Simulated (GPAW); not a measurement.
# Rb₂O₂: electron bands

Rb₂O₂ (space group Immm, No. 71), a = 4.201 Å, b = 5.983 Å and c = 7.075 Å. The bands below were calculated in GPAW with the LDA functional (a plane-wave cutoff of 600 eV). Dots are the computed points. Zero is the top of the valence band.

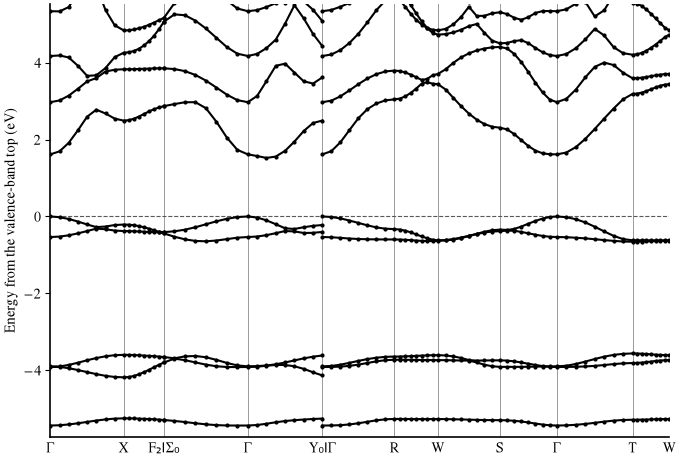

## Read from the plot

1. Where on the path does the valence band peak?
2. Where does the lowest empty state lie?
3. Is the gap on this path direct, and how large is it?

## Answers

1. At Γ.
2. Between Γ and Y₀ (about 25 % of the way from Γ).
3. Indirect, 1.52 eV; the smallest vertical gap is 1.60 eV.

Gaps from LDA tend to fall short of measured ones, often by a third or more.

Measured cost of this study's runs, whether or not they are used above (GPAW, LDA, RbO, 4 atoms, cutoff 600 eV), all on 4 MPI ranks of Arm Neoverse V2, shared host:

| run | k-mesh | wall time |
| --- | --- | --- |
| SCF | 8×8×8 | 33 s |
| bands | – | 35 s |

Each time is that of one step. Some steps read the files of earlier runs, which need not all be listed here.
